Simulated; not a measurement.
# Phonon branches of RbCl

RbCl in the cubic space group Fm3̄m, a = 6.377 Å. Frequencies computed with LDA from displaced atoms in supercells that cover a 6 × 6 × 6 mesh of wavevectors (a plane-wave cutoff of 420 eV and 6 × 6 × 6 k-points for the unit cell), at the computed lattice constants. Acoustic and optical branches have colours of their own. The density of states beside it is slightly smoothed.

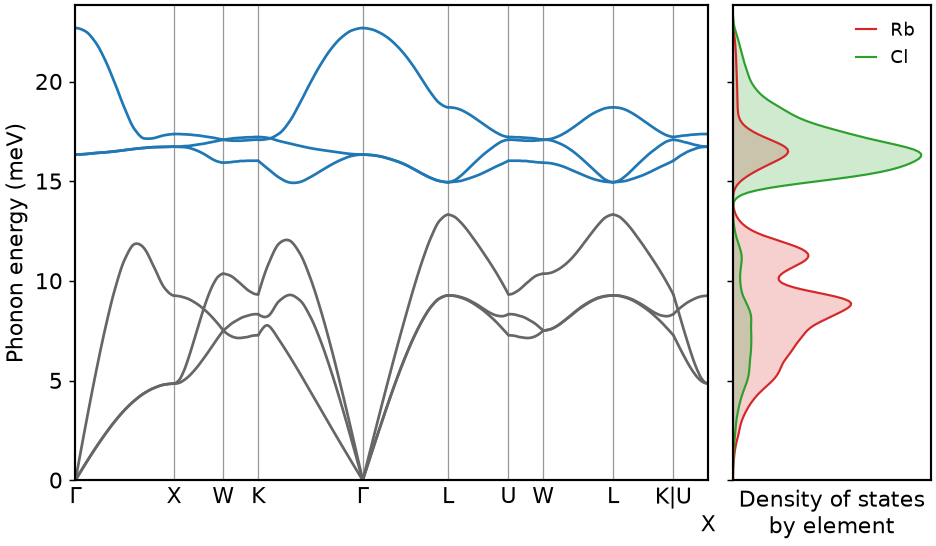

Between 13.3 and 14.9 meV there are no modes; this gap parts the acoustic from the optical branches on these lines. The slopes of the acoustic branches next to Γ give speeds of sound towards X of 1.3 km/s for the two transverse waves and 4.1 km/s for the longitudinal one. Along Γ–X, for example, the two lowest branches coincide: they are the transverse acoustic pair, which reaches 4.8 meV at X. At 300 K the thermal energy kT corresponds to 25.9 meV; the harmonic heat capacity then reaches 98 % of the classical 3R per mole of atoms. The zero-point energy comes to 18.8 meV per atom. Close to Γ the long-range electric field of the longitudinal optical vibrations matters: towards X the highest mode starts at 22.7 meV, while without that field no zone-centre mode would lie above 16.3 meV.

| point | frequencies (meV) |
| --- | --- |
| Γ | 0.0 (3×), 16.3 (2×), 22.7 |
| X | 4.8 (2×), 9.3, 16.7 (2×), 17.4 |
| W | 7.5 (2×), 10.4, 15.9, 17.1 (2×) |
| K | 7.3, 8.3, 9.3, 16.0, 17.1, 17.2 |
| L | 9.3 (2×), 13.3, 15.0 (2×), 18.7 |
| U | 7.3, 8.3, 9.3, 16.0, 17.1, 17.2 |

The run (finite-displacement phonons and thermal conductivity, LDA, RbCl, 2 atoms in the unit cell, k-mesh 6×6×6, cutoff 420 eV, q-mesh 6×6×6, third-order supercell 3×3×3, dense mesh 17×17×17) took 55 s on 1 × NVIDIA GB200 with 18 threads of Arm Neoverse V2, shared host.
